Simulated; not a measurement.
# How the lattice of Hf takes up heat

Hafnium (Hf, space group P6₃/mmc, No. 194), with a = 3.205 Å and c = 5.074 Å. The phonons behind the curve were computed with PBE by density-functional perturbation theory on 3 × 3 × 2 wavevectors (a plane-wave cutoff of 680 eV and 12 × 12 × 6 k-points).

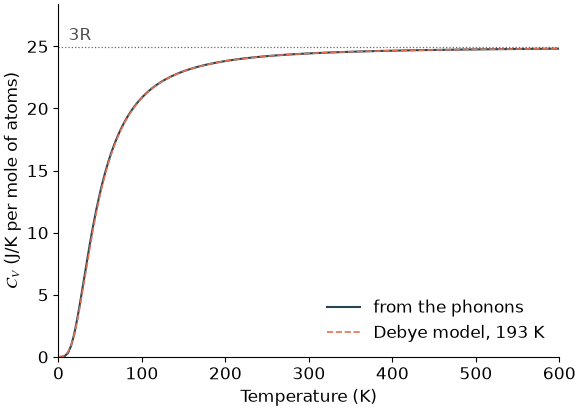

At 300 K the heat capacity is 24.4 J/K per mole of atoms, 98 % of the classical 3R = 24.9. Half of 3R is reached at 47 K and 90 % at 131 K. The highest phonon frequency is 150 cm⁻¹, which corresponds to 216 K: far below that temperature the stiffest modes are hardly excited. The dashed line is a Debye model with 193 K, taken from the second moment of the spectrum. It departs most near 34 K, where it is 0.3 J/K lower than the sum over the computed modes. The calculation is harmonic and at constant volume, so a measured heat capacity at constant pressure lies somewhat higher at high temperature.

Run time: 4.1 min on 8 threads of Arm Neoverse V1, shared host (DFPT phonons and electron-phonon coupling, PBE, Hf, 2 atoms, k-mesh 12×12×6, cutoff 680.3 eV, q-mesh 3×3×2).
